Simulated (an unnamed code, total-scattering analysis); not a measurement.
## From input file to S(Q): amorphous As2Se3

Aim: the structure of amorphous As2Se3 at 300 K, and the X-ray and neutron patterns it would give.

Method: ab initio molecular dynamics with the unnamed code (PBE, plane waves, PAW set soft_1, Langevin thermostat, no spin, fixed volume). Composition: As 40.0, Se 60.0 atom %; 65 atoms. The average runs over 2.97 ps of 65 atoms, so shells between rare elements are rough. Mean temperature 304 K, largest m.s.d. 0.20 Å², energy drift +1 meV an atom (last third less first, no steady trend), Langevin friction 10 ps⁻¹; the first quarter of the run is discarded. Preparation: atoms packed at random with minimum distances, then 2.4 ps at 1500 K, 2.2 ps at 930 K and 2.2 ps at 500 K with a cheaper basis and a friction of 10 ps⁻¹ (mean temperature of the first stage 1488 K), too short to forget the start in full. So short a stretch relaxes bonds and nearest shells but still remembers its start.

**What is measured.** Se around As: 2.53 near room temperature. As-Se (Se neighbours around As), cut-off 0.280 nm, arsenic selenide glass (anomalous x-ray scattering with reverse Monte Carlo; “Does the 8-N bonding rule break down in As2Se3 glass?”, 2013, arxiv:1305.2559). As around As: 0.73 near room temperature. As-As (As neighbours around As), cut-off 0.290 nm, arsenic selenide glass (anomalous x-ray scattering with reverse Monte Carlo; “Does the 8-N bonding rule break down in As2Se3 glass?”, 2013, arxiv:1305.2559). As–Se distance: 2.37 Å near room temperature. As-Se first peak of partial g(r), arsenic selenide glass (anomalous x-ray scattering with reverse Monte Carlo; “Does the 8-N bonding rule break down in As2Se3 glass?”, 2013, arxiv:1305.2559).

## The run

The step of 2.625 fs has to resolve the fastest vibration, that of the lightest atoms and stiffest bonds. The volume is fixed, since the run is too short for a cell to find its own; the mean pressure then hints how far the functional is from its own density, with errors up to a few GPa from cell size, k-points and loose SCF steps (the program warns of the last). One k-point, Γ, is the usual economy for a cell of this size. Smeared occupations keep the forces smooth should levels come near the Fermi energy. A Langevin thermostat samples the right structure once equilibrated, but its friction lowers diffusion.

The input, input.yaml:

```yaml
crystal:
  lattice:
    - [12.2426, 0.0, 0.0]
    - [0.0, 12.2426, 0.0]
    - [0.0, 0.0, 12.2426]
  atoms:
    - { symbol: As, position: [0.34499, 0.7484, 0.06297] }
    - { symbol: As, position: [0.90155, 0.3074, 0.29118] }
    - { symbol: As, position: [0.7529, 0.552, 0.44087] }
    - { symbol: As, position: [0.27129, 0.92797, 0.75749] }
[... 59 atom lines left out ...]
    - { symbol: Se, position: [0.24492, 0.70823, 0.51583] }
    - { symbol: Se, position: [0.77831, 0.69275, 0.22096] }
kpoints:
  mp_grid: { grid: [1, 1, 1] }
scf:
  occupations: { method: fermi_dirac, width: 0.0259 }
hamiltonian:
  xc: pbe
  pseudopotentials: { kind: paw, paw: { folder: soft_1 } }
output:
  forces: true
  stress: true
md:
  timestep: 2.625
  n_steps: 1500
  ensemble: nvt_langevin
  temperature: 300.0
  initial_velocities: maxwell_boltzmann
  seed: 7
```

```console
$ dft run input.yaml --threads 16 --pin off --max-ram 32768MiB --backend cuda --events-out ev --progress --plain --runs-dir out --max-vram 52GiB
```

```text
Warning: md: disabling space-group detection — thermal motion breaks the input geometry's symmetry, so no spatial operation reduces the k-mesh or symmetrises the density; time reversal is kept, so that k and −k are [...]
Warning: output.stress: scf.convergence.dr2_threshold = 6.5e-8 eV (the default of an md: trajectory) is looser than the 6.5e-9 eV advised for a printed stress (1e-10 eV for each atom of the cell: 65). What an SCF [...]
Engine: dft, aarch64-unknown-linux-gnu
Pseudopotential: As, paw, valence charge 15, recommended cutoff 420 eV (normal), soft_1/As.paw
Pseudopotential: Se, paw, valence charge 16, recommended cutoff 420 eV (normal), soft_1/Se.paw
Functional definition: PBE
Crystal: 65 atoms, lattice volume = 1834.936 Å³
Basis set: ecut = 420 eV, 35825 PW (Γ), exchange–correlation on 180×180×180 points (8 copies of the dense FFT grid, shifted against one another)
Bands: 609, of which v1, the nominal top of the filled ones, is band 507 counted from 1 (506 counted from 0)
k-points: 1
[... other set-up lines, SCF lines and steps between those shown are left out ...]
md step     0: t =     0.00 fs  T =   295.4 K  F+E_penalty+E_count = -339549.52821454 eV  E_kin = 2.481792 eV  P_inst = 1.1290 GPa  (15 SCF iters)
md step     1: t =     2.62 fs  T =   303.7 K  F+E_penalty+E_count = -339549.56855292 eV  E_kin = 2.551977 eV  P_inst = 1.1533 GPa  (9 SCF iters)
md step    60: t =   157.50 fs  T =   293.3 K  F+E_penalty+E_count = -339550.92412740 eV  E_kin = 2.464668 eV  P_inst = 0.9194 GPa  (10 SCF iters)
md step   120: t =   315.00 fs  T =   310.3 K  F+E_penalty+E_count = -339551.49359795 eV  E_kin = 2.607492 eV  P_inst = 1.1531 GPa  (9 SCF iters)
md step   180: t =   472.50 fs  T =   257.1 K  F+E_penalty+E_count = -339552.06216774 eV  E_kin = 2.159775 eV  P_inst = 0.8348 GPa  (9 SCF iters)
md step   240: t =   630.00 fs  T =   299.2 K  F+E_penalty+E_count = -339551.34037858 eV  E_kin = 2.513572 eV  P_inst = 0.3058 GPa  (9 SCF iters)
md step   300: t =   787.50 fs  T =   302.8 K  F+E_penalty+E_count = -339551.93643950 eV  E_kin = 2.543724 eV  P_inst = 1.0127 GPa  (9 SCF iters)
md step   360: t =   945.00 fs  T =   316.8 K  F+E_penalty+E_count = -339551.99519280 eV  E_kin = 2.661526 eV  P_inst = 0.8337 GPa  (9 SCF iters)
md step   480: t =  1260.00 fs  T =   332.8 K  F+E_penalty+E_count = -339552.26788602 eV  E_kin = 2.796394 eV  P_inst = 0.3777 GPa  (9 SCF iters)
md step   600: t =  1575.00 fs  T =   355.8 K  F+E_penalty+E_count = -339552.25749636 eV  E_kin = 2.989516 eV  P_inst = 0.8331 GPa  (9 SCF iters)
md step   720: t =  1890.00 fs  T =   324.7 K  F+E_penalty+E_count = -339551.82548846 eV  E_kin = 2.728058 eV  P_inst = 0.5705 GPa  (9 SCF iters)
md step   840: t =  2205.00 fs  T =   308.9 K  F+E_penalty+E_count = -339552.55066068 eV  E_kin = 2.595740 eV  P_inst = 0.4669 GPa  (9 SCF iters)
md step   960: t =  2520.00 fs  T =   286.0 K  F+E_penalty+E_count = -339551.60365511 eV  E_kin = 2.403264 eV  P_inst = 0.7351 GPa  (9 SCF iters)
md step  1080: t =  2835.00 fs  T =   281.8 K  F+E_penalty+E_count = -339551.89956458 eV  E_kin = 2.367828 eV  P_inst = 0.7853 GPa  (9 SCF iters)
md step  1200: t =  3150.00 fs  T =   290.6 K  F+E_penalty+E_count = -339551.28835122 eV  E_kin = 2.441287 eV  P_inst = 0.4900 GPa  (9 SCF iters)
md step  1320: t =  3465.00 fs  T =   255.1 K  F+E_penalty+E_count = -339551.70744927 eV  E_kin = 2.143156 eV  P_inst = 0.6037 GPa  (9 SCF iters)
md step  1440: t =  3780.00 fs  T =   328.7 K  F+E_penalty+E_count = -339551.54355317 eV  E_kin = 2.762100 eV  P_inst = 0.6889 GPa  (9 SCF iters)
[... last step's energies and forces left out ...]
--- MD trajectory: 1500 steps, t = 0.0 → 3937.5 fs ---
  final state: T = 338.1 K   F+E_penalty+E_count = -339551.72286533 eV   E_kin = 2.840784 eV
```

Run time: 16 min on 1 × NVIDIA GB200 with 16 threads of Arm Neoverse V2, with other jobs on the host, peak memory 1.4 GiB.

## Analysis

S(Q) is the Faber–Ziman total, Σ ci cj fi fj (Sij − 1)/⟨f⟩² + 1. Below 4 Å⁻¹ the partials are summed on the cell's own reciprocal vectors (from 0.51 Å⁻¹) and folded with a Gaussian of σ = 0.11 Å⁻¹; above it they are transforms of g(r) out to 8.3 Å, tapered over the last 40 %. The fold lowers sharp peaks, and with so few vectors their positions are good to about 0.1 Å⁻¹. X-rays take neutral-atom form factors, neutrons coherent lengths (As 6.58, Se 7.97 fm). G(r) = 4πrρ₀[g(r) − 1] carries the resolution of a Lorch-windowed transform up to 20 Å⁻¹. The patterns are simulated, not measured. The cell is small: beyond half the box only the part of each shell inside it is counted, and low-Q values rest on few vectors. It is averaged over 126 frames.

| T (K) | state | density (g/cm³) | first clear X-ray maximum (Å⁻¹) | its height (X-ray) | first clear neutron maximum (Å⁻¹) | its height (neutron) | As–Se (Å) | Se around As | Se–Se (Å) | held | D over the elements, rough (10⁻⁹ m²/s) |
| --- | --- | --- | --- | --- | --- | --- | --- | --- | --- | --- | --- |
| 300 | rigid | 4.550 | 2.14 | 1.31 | 2.13 | 1.32 | 2.46 | 2.10 | 2.40 | volume, 0.6 GPa mean | - |

X-ray S(Q):

```
Q (Å⁻¹)  300 K
    0.8   0.12
    1.1   0.31
    1.4   0.44
    1.7   0.47
    2.0   1.09
    2.3   1.19
    2.6   1.05
    2.9   0.94
    3.2   1.08
    3.5   1.26
    3.8   1.15
    4.1   0.84
    4.4   0.74
    4.7   0.86
    5.0   0.99
    5.3   1.07
    5.6   1.16
    5.9   1.14
    6.2   1.01
    6.5   0.92
    6.8   0.92
    7.1   0.93
    7.4   0.96
    7.7   1.02
    8.0   1.06
    8.3   1.07
    8.6   1.05
    8.9   1.01
```

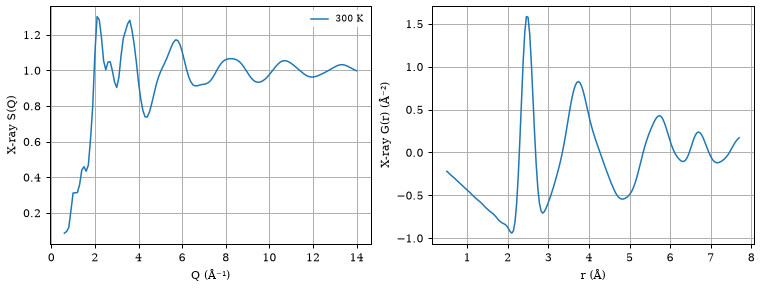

S(Q) and G(r) at each stop.

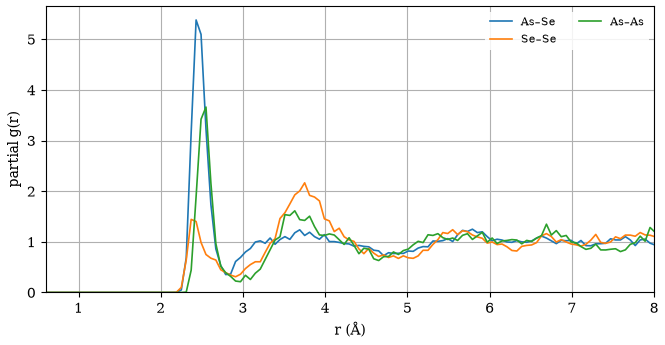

Partial pair functions at the last stop.

At 300 K the maxima of S(Q), Q in Å⁻¹ (height), are X-ray: 2.14 (1.31), 3.58 (1.28), 5.73 (1.17), 8.23 (1.07); neutron: 2.13 (1.32), 3.58 (1.29), 5.73 (1.17), 8.27 (1.06). Its shells:

```
 pair  first peak (Å)  g there  first minimum (Å)  g there                    neighbours  X-ray weight (f = Z)  neutron weight
Se–Se            2.40      1.5               2.90     0.34                           0.8                  0.37            0.42
As–Se            2.46      5.6               2.82     0.45  2.1 Se per As, 1.4 As per Se                  0.48            0.46
As–As            2.53      3.7               2.96     0.26                           1.0                  0.15            0.13
```

Bonded neighbours (only these pairs count: cutoffs As–Se 2.82 Å): As: 0 3.1 %, 1 16 %, 2 48 %, 3 31 %, 4 1.0 %; Se: 0 10 %, 1 41 %, 2 47 %, 3 2.1 %. For As–Se g doesn't fall to zero at the cutoff, so those shares hang on where it is put. Se–As–Se peak at 98° and As–Se–As peak at 92°. These counts come from 15 frames.

The tapered transform alone would put 1.17 at the X-ray maximum of 2.14 Å⁻¹, where the reciprocal vectors give 1.31: a cut in r lowers sharp peaks, which is why the direct sum is used there.

**Reading.** The first As–Se shell holds 2.1 Se at 2.46 Å, with no empty gap behind it. The first Se–Se shell holds 0.8 Se at 2.40 Å. Besides As–Se (2.46 Å) there are bonds within one sublattice: As–As at 2.53 Å (1.0 As per As). They come from an excess of an element or from broken chemical order, which a quench of picoseconds from a random start overstates. It is one small sample quenched within picoseconds, so it is less relaxed than a real glass or film.

| quantity | measured | this run |
| --- | --- | --- |
| Se around As | 2.5 | 2.1 |
| As around As | 0.7 | 1.0 |
| As–Se distance (Å) | 2.37 | 2.46 |

Se around As: the run is off by -0.43. As around As: the run agrees with the measurement (largest miss 0.23, allowed 0.4). As–Se distance: the run is off by +0.08. Measured coordination numbers hang on where the integral is cut, by half a neighbour or more in dense liquids.

[Logs are printed without paths, hosts, clocks, repeated set-up lines and the standing remarks that a program may print on its own settings, such as how far it seeks lower states.]
